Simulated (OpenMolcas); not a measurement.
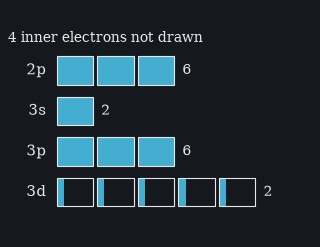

**Figure 1.** The outer shells of the leading configuration of the lowest level: a box for each of the 2l + 1 orbitals, shaded by the share of the shell that is filled, with the electron count at the right.

**Multiconfigurational calculation for Ti²⁺**

Ti²⁺, among 6 point charges of −2 e at 1.9 Å, trigonal antiprism (D3d), axial distortion 1.1, whose field is part of the energies. Computed at this level: state-averaged CASSCF, active space 2 electrons in the shell 3d, basis ANO-RCC-VDZP, DKH2 scalar Hamiltonian, spin-orbit coupling by RASSI with atomic mean-field integrals (OpenMolcas).

**The input**
```
&GATEWAY
Coord
1

Ti 0.0 0.0 0.0
Basis=ANO-RCC-VDZP
Group=XYZ
NoMove
AngMom=0.0 0.0 0.0
AMFI
XField
3 Angstrom 0
0.000000 1.648905 0.943987 -2.000000
1.427994 -0.824453 0.943987 -2.000000
1.427994 0.824453 -0.943987 -2.000000
&SEWARD
&RASSCF
FileOrb=start.orb
Symmetry=1
Spin=3
nActEl=2 0 0
Inactive=3 6
Ras2=5 0
CIRoot=10 10 1
SDav=10
CIMx=300
Iter=120 100
PrWF=0.3
OrbListing=Nothing
MaxOrb=0
SupSym
1
10 4 5 6 7 8 11 12 13 14 15
0
>>> COPY $Project.JobIph JOB001
&RASSCF
FileOrb=start.orb
Symmetry=1
Spin=1
nActEl=2 0 0
Inactive=3 6
Ras2=5 0
CIRoot=15 15 1
SDav=15
CIMx=300
Iter=120 100
PrWF=0.3
OrbListing=Nothing
MaxOrb=0
SupSym
1
10 4 5 6 7 8 11 12 13 14 15
0
>>> COPY $Project.JobIph JOB002
&RASSI
NrOfJobIphs=2 10 15
1 2 3 4 5 6 7 8 9 10
1 2 3 4 5 6 7 8 9 10 11 12 13 14 15
IphNames
JOB001
JOB002
EJob
SpinOrbit
DIPRint=1.0
SOCoupling=1000.0
Subsets=2
Property=9
'ANGMOM' 1 'ANGMOM' 2 'ANGMOM' 3 'MLTPL  1' 1 'MLTPL  1' 2 'MLTPL  1' 3
'AMFI' 1 'AMFI' 2 'AMFI' 3
SOProperty=3
'ANGMOM' 1 'ANGMOM' 2 'ANGMOM' 3
```

The file start.orb holds starting orbitals from an earlier step. A driver script formed the levels outside the program, from RASSI's spin-orbit matrix and the active-space energies, averaged over the components of each term or state.

Hardware: 1 thread of Arm Neoverse V1, 24 GiB of memory available, shared host.

Command:
```bash
OMP_NUM_THREADS=1 MOLCAS_MEM=1689 MOLCAS_PROJECT=a pymolcas a.inp > a.log  # once for each step of the input, in one work folder
```

**The program's output (extracts)**
```
--- SEWARD ---
Basis set label: TI.ANO-RCC...5S4P2D1F.

      Electronic valence basis set:
      ------------------
      Associated Effective Charge  22.000000 au
      Associated Actual Charge     22.000000 au
      Nuclear Model: Point charge

      Shell  nPrim  nBasis  Cartesian Spherical Contaminant
         s      21       5        X
         p      15       4        X
         d      10       2                 X
         f       6       1                 X
                  Relativistic Douglas-Kroll-Hess integrals:
                    - DKH order of Hamiltonian: 2
                    - DKH order of Properties : 0
                  Atomic mean-field integrals
--- RASSCF ---
Wave function specifications:
      -----------------------------

      Number of closed shell electrons          18
      Number of electrons in active shells       2
      Max number of holes in RAS1 space          0
      Max nr of electrons in RAS3 space          0
      Number of inactive orbitals                9
      Number of active orbitals                  5
      Number of secondary orbitals              20
      Spin quantum number                      1.0
      State symmetry                             1
Orbital specifications:
      -----------------------

      Symmetry species                           1   2
                                                ag  au
      Frozen orbitals                            0   0
      Inactive orbitals                          3   6
      Active orbitals                            5   0
      RAS1 orbitals                              0   0
      RAS2 orbitals                              5   0
      RAS3 orbitals                              0   0
      Secondary orbitals                         7  13
      Deleted orbitals                           0   0
      Number of basis functions                 15  19
      Number of CSFs                            10
      Number of root(s) required                10
      Iter CI   SX   CI       RASSCF       Energy    max ROT     max BLB   max BLB  Level Ln srch  Step   QN
          iter iter root      energy       change     param      element    value   shift minimum  type update
 Nr of preliminary CI iterations:   1
        1   1    7    0  -858.74189780    0.00E+00  -8.84E-02    5  11 2 -6.58E-02*  0.16   0.00    SX    NO
        2   1    7    0  -858.76101232   -1.91E-02*  4.23E-02    6  12 2  1.95E-02*  0.14   0.00    SX    NO
        3   1    6    0  -858.76221173   -1.20E-03*  5.99E-03    5  11 2 -1.10E-02*  0.12   0.00    SX    NO
        4   1    6    0  -858.76229782   -8.61E-05*  4.98E-03    6  12 2  3.97E-03*  0.12   0.00    SX    NO
        5   1    5    0  -858.76231175   -1.39E-05*  9.87E-04    5  11 2 -2.34E-03*  0.12   0.69    QN   YES
        6   1    4    0  -858.76231569   -3.94E-06*  1.15E-04    5  11 2 -1.57E-04*  0.12   1.03    QN   YES
        7   1    4    0  -858.76231573   -3.72E-08* -4.33E-05    5   8 2  2.67E-05   0.12   1.27    QN   YES
        8   1    3    0  -858.76231573   -2.10E-09   1.44E-06    6   9 2  1.26E-06   0.12   1.01    QN   YES
      Convergence after  8 iterations
        9   1    3    0  -858.76231573   -3.41E-12   1.44E-06    6   9 2  3.54E-07   0.12   1.01    QN   YES
      Natural orbitals and occupation numbers for root  1
      sym 1:   0.012181   0.987819   0.987819   0.012181  -0.000000
      Natural orbitals and occupation numbers for root  2
      sym 1:   0.012181   0.000000   0.987819   0.987819   0.012181
      Natural orbitals and occupation numbers for root  3
      sym 1:   0.000030   0.999970  -0.000000   0.999970   0.000030
::    RASSCF root number  1 Total energy:   -858.83797832
::    RASSCF root number  2 Total energy:   -858.83797831
::    RASSCF root number  3 Total energy:   -858.82741406
::    RASSCF root number  4 Total energy:   -858.77462372
::    RASSCF root number  5 Total energy:   -858.77462369
::    RASSCF root number  6 Total energy:   -858.75585045
::    RASSCF root number  7 Total energy:   -858.72253172
::    RASSCF root number  8 Total energy:   -858.72253166
::    RASSCF root number  9 Total energy:   -858.71528975
::    RASSCF root number 10 Total energy:   -858.65433563
--- RASSCF ---
Wave function specifications:
      -----------------------------

      Number of closed shell electrons          18
      Number of electrons in active shells       2
      Max number of holes in RAS1 space          0
      Max nr of electrons in RAS3 space          0
      Number of inactive orbitals                9
      Number of active orbitals                  5
      Number of secondary orbitals              20
      Spin quantum number                      0.0
      State symmetry                             1
Orbital specifications:
      -----------------------

      Symmetry species                           1   2
                                                ag  au
      Frozen orbitals                            0   0
      Inactive orbitals                          3   6
      Active orbitals                            5   0
      RAS1 orbitals                              0   0
      RAS2 orbitals                              5   0
      RAS3 orbitals                              0   0
      Secondary orbitals                         7  13
      Deleted orbitals                           0   0
      Number of basis functions                 15  19
      Number of CSFs                            15
      Number of root(s) required                15
      Iter CI   SX   CI       RASSCF       Energy    max ROT     max BLB   max BLB  Level Ln srch  Step   QN
          iter iter root      energy       change     param      element    value   shift minimum  type update
 Nr of preliminary CI iterations:   1
        1   1    6    0  -858.70889638    0.00E+00  -2.21E-02    4  11 1 -5.67E-03*  0.12   0.00    SX    NO
        2   1    6    0  -858.70962786   -7.31E-04*  5.90E-03    6  11 2 -1.30E-02*  0.10   0.00    SX    NO
        3   1    6    0  -858.70971002   -8.22E-05* -4.34E-03    6  11 2  4.09E-03*  0.11   0.00    SX    NO
        4   1    6    0  -858.70972824   -1.82E-05*  2.08E-03    4  12 2 -2.98E-03*  0.10   0.00    SX    NO
        5   1    6    0  -858.70973333   -5.09E-06*  7.88E-04    6  11 2  1.47E-03*  0.11   0.65    QN   YES
        6   1    4    0  -858.70973551   -2.18E-06*  2.60E-05    4   9 2  2.84E-05   0.10   1.01    QN   YES
        7   1    4    0  -858.70973551   -2.24E-09  -7.45E-06    4   9 2  9.07E-06   0.10   1.32    QN   YES
      Convergence after  7 iterations
        8   1    4    0  -858.70973551   -1.52E-10  -7.45E-06    4   9 2  2.03E-07   0.10   1.32    QN   YES
      Natural orbitals and occupation numbers for root  1
      sym 1:   0.077569   0.003178   1.838505   0.077569   0.003178
      Natural orbitals and occupation numbers for root  2
      sym 1:   0.003911   0.003898   0.996049   0.996141   0.000000
      Natural orbitals and occupation numbers for root  3
      sym 1:   0.005680   1.008994   0.983024   0.000317   0.001984
::    RASSCF root number  1 Total energy:   -858.81204313
::    RASSCF root number  2 Total energy:   -858.79690163
::    RASSCF root number  3 Total energy:   -858.79690163
::    RASSCF root number  4 Total energy:   -858.77944824
::    RASSCF root number  5 Total energy:   -858.77944824
::    RASSCF root number  6 Total energy:   -858.73348295
::    RASSCF root number  7 Total energy:   -858.72262786
::    RASSCF root number  8 Total energy:   -858.72262780
::    RASSCF root number  9 Total energy:   -858.70072695
::    RASSCF root number 10 Total energy:   -858.69151152
::    RASSCF root number 11 Total energy:   -858.69151150
::    RASSCF root number 12 Total energy:   -858.68662874
::    RASSCF root number 13 Total energy:   -858.60111985
::    RASSCF root number 14 Total energy:   -858.60111985
::    RASSCF root number 15 Total energy:   -858.52993280
--- RASSI ---
SPIN-FREE ENERGIES:
  (Shifted by EMIN (a.u.) =       -858.8379783218)

 SF State       Relative EMIN(au)   Rel lowest level(eV)    D:o, cm**(-1)      L_eff

     1             0.0000000000        0.0000000000              0.0000         2.7
     2             0.0000000096        0.0000002618              0.0021         2.7
     3             0.0105642624        0.2874682249           2318.5876         2.9
    11             0.0259351914        0.7057325103           5692.1166         3.2
    12             0.0410766887        1.1177536415           9015.2911         3.3
    13             0.0410766930        1.1177537602           9015.2921         3.3
    14             0.0585300819        1.5926846661          12845.8682         2.7
    15             0.0585300840        1.5926847237          12845.8686         2.7
     4             0.0633545981        1.7239664407          13904.7271         2.8
     5             0.0633546306        1.7239673242          13904.7342         2.8
     6             0.0821278705        2.2348132048          18024.9841         2.9
    16             0.1044953687        2.8434638397          22934.0825         3.1
    17             0.1153504602        3.1388459269          25316.4997         3.4
    18             0.1153505253        3.1388476975          25316.5140         3.4
     7             0.1154465973        3.1414619493          25337.5994         1.6
     8             0.1154466607        3.1414636742          25337.6133         1.6
     9             0.1226885766        3.3385262446          26927.0301         2.0
    19             0.1372513757        3.7348001980          30123.1951         3.0
    20             0.1464668058        3.9855648253          32145.7482         3.6
    21             0.1464668243        3.9855653271          32145.7523         3.6
    22             0.1513495852        4.1184320222          33217.3944         3.9
    10             0.1836426965        4.9971723447          40304.9131         2.3
    23             0.2368584721        6.4452473707          51984.4259         3.2
    24             0.2368584721        6.4452473707          51984.4259         3.2
    25             0.3080455175        8.3823455580          67608.1764         2.0
     Dipole printing threshold changed to   1.00000000E+00
Eigenvalues of complex Hamiltonian:
   -----------------------------------
  (Shifted by EMIN (a.u.) =       -858.8379783218)

 SO State       Relative EMIN(au)   Rel lowest level(eV)    D:o, cm**(-1)     J-value

     1            -0.0001436262        0.0000000011              0.0000         2.4
     2            -0.0001436262        0.0000000000              0.0000         2.4
     3            -0.0000170331        0.0034447739             27.7840         2.5
     4            -0.0000170235        0.0034450349             27.7861         2.5
     5             0.0001012529        0.0066635018             53.7448         2.4
     6             0.0001291245        0.0074219254             59.8619         2.4
     7             0.0105660568        0.2914253212           2350.5037         2.5
     8             0.0105660568        0.2914253217           2350.5037         2.5
     9             0.0105811561        0.2918361942           2353.8176         2.7
    10             0.0259319384        0.7095522607           5722.9249         3.2
    11             0.0410683209        1.1214342116           9044.9769         3.0
    12             0.0410683253        1.1214343307           9044.9779         3.0
    13             0.0585095643        1.5960346234          12872.8874         2.0
    14             0.0585095666        1.5960346842          12872.8879         2.0
    15             0.0632564928        1.7252051279          13914.7178         2.7
    16             0.0632564928        1.7252051279          13914.7178         2.7
    17             0.0633702320        1.7283001287          13939.6806         2.8
    18             0.0633702644        1.7283010094          13939.6877         2.8
    19             0.0634574829        1.7306743469          13958.8300         2.7
    20             0.0634650192        1.7308794193          13960.4840         2.7
    21             0.0821308608        2.2388028454          18057.1627         1.8
    22             0.0821335688        2.2388765340          18057.7571         1.5
    23             0.0821335688        2.2388765338          18057.7571         1.5
    24             0.1044710299        2.8467098158          22960.2631         2.3
    25             0.1151388416        3.1369957582          25301.5771         2.7
    26             0.1151388807        3.1369968248          25301.5857         2.7
    27             0.1152093882        3.1389154297          25317.0603         1.6
    28             0.1152241459        3.1393170085          25320.2993         1.6
    29             0.1154738665        3.1461122520          25375.1066         1.9
    30             0.1154739197        3.1461137000          25375.1183         1.9
    31             0.1158677733        3.1568310018          25461.5591         2.0
    32             0.1158677889        3.1568314257          25461.5626         2.0
    33             0.1226979879        3.3426906104          26960.6180         2.1
    34             0.1227034157        3.3428383061          26961.8092         1.8
    35             0.1227034158        3.3428383094          26961.8093         1.8
    36             0.1372480290        3.7386173983          30153.9829         2.9
    37             0.1464683962        3.9895163710          32177.6196         2.4
    38             0.1464684147        3.9895168728          32177.6236         2.4
    39             0.1513518475        4.1224018488          33249.4132         2.8
    40             0.1836495345        5.0012666865          40337.9362         1.9
    41             0.1836495345        5.0012666864          40337.9362         1.9
Weights of the five most important spin-orbit-free states for each spin-orbit state.

 SO State  Total energy (au)           Spin-free states, spin, and weights
 -------------------------------------------------------------------------------------------------------
    1        -0.000144       2 1.0  0.5001    1 1.0  0.4998    4 1.0  0.0001   14 0.0  0.0001    5 1.0  0.0000
    2        -0.000144       1 1.0  0.5001    2 1.0  0.4997    5 1.0  0.0001   15 0.0  0.0001    4 1.0  0.0000
    3        -0.000017       1 1.0  0.9987    3 1.0  0.0010    2 1.0  0.0002    5 1.0  0.0000    4 1.0  0.0000
    4        -0.000017       2 1.0  0.9987    3 1.0  0.0010    1 1.0  0.0002    4 1.0  0.0000    5 1.0  0.0000
    5         0.000101       2 1.0  0.4988    1 1.0  0.4988    3 1.0  0.0021   11 0.0  0.0002    5 1.0  0.0000
    6         0.000129       2 1.0  0.5000    1 1.0  0.5000    5 1.0  0.0000    4 1.0  0.0000    6 1.0  0.0000
    7         0.010566       3 1.0  0.9988    2 1.0  0.0010   13 0.0  0.0001    6 1.0  0.0001    4 1.0  0.0000
    8         0.010566       3 1.0  0.9988    1 1.0  0.0010   12 0.0  0.0001    6 1.0  0.0001    5 1.0  0.0000
    9         0.010581       3 1.0  0.9979    2 1.0  0.0010    1 1.0  0.0010   19 0.0  0.0000    4 1.0  0.0000
   10         0.025932      11 0.0  0.9995    2 1.0  0.0001    1 1.0  0.0001    4 1.0  0.0001    5 1.0  0.0001
   11         0.041068      12 0.0  0.9995    5 1.0  0.0003    3 1.0  0.0001    4 1.0  0.0001    6 1.0  0.0000
   12         0.041068      13 0.0  0.9995    4 1.0  0.0003    3 1.0  0.0001    5 1.0  0.0001    6 1.0  0.0000
```

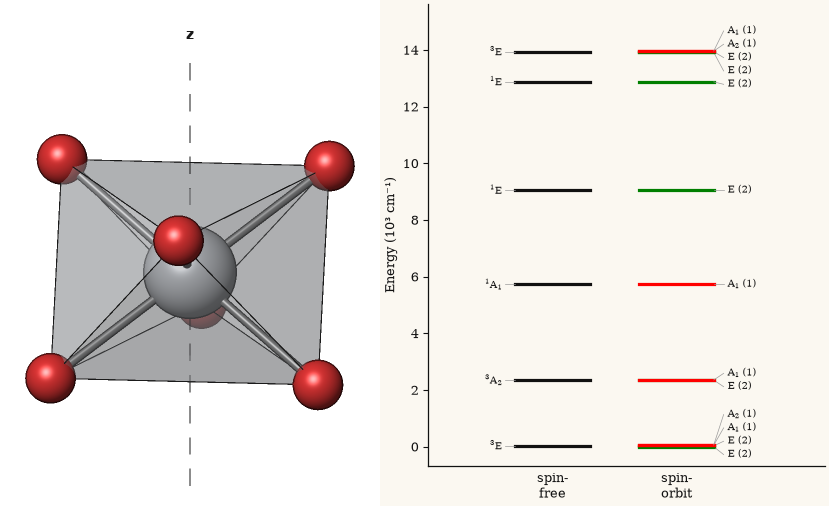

**Figure 2.** Ti²⁺ (3d²) among 6 point charges of −2 e at 1.9 Å, arranged as: trigonal antiprism (D3d), axial distortion 1.1, with its levels. Labels give the representation in O, Td, D4 or D3 as the site allows (double group for half-integer spin) where it could be assigned and, in brackets, the degeneracy; spin-free states, where drawn, share the zero of the spin-orbit levels. The ground level is E, doubly degenerate, 100 % from states of spin multiplicity 3. Its principal g values are 0.00, 0.00 and 2.79, easy-axis. The next level lies at 28 cm⁻¹ (E). The lowest spin-free state is ³E; of the same spin there follow at 2,320 cm⁻¹ (³A₂) and 13,900 cm⁻¹ (³E) above it.

**Key numbers**

- outcome: converged
- energy of the lowest spin-free term: −858.83798 hartree
- energy of the lowest spin-orbit level: −858.83812 hartree
- largest spread among components of a term: 0.0 cm⁻¹
- wall time: 4.8 s

**Remarks**

Without dynamic correlation the splittings between terms come out too large, often by 20 to 50 %. Limits: point charges lack covalency, field too small at true ligand charges.
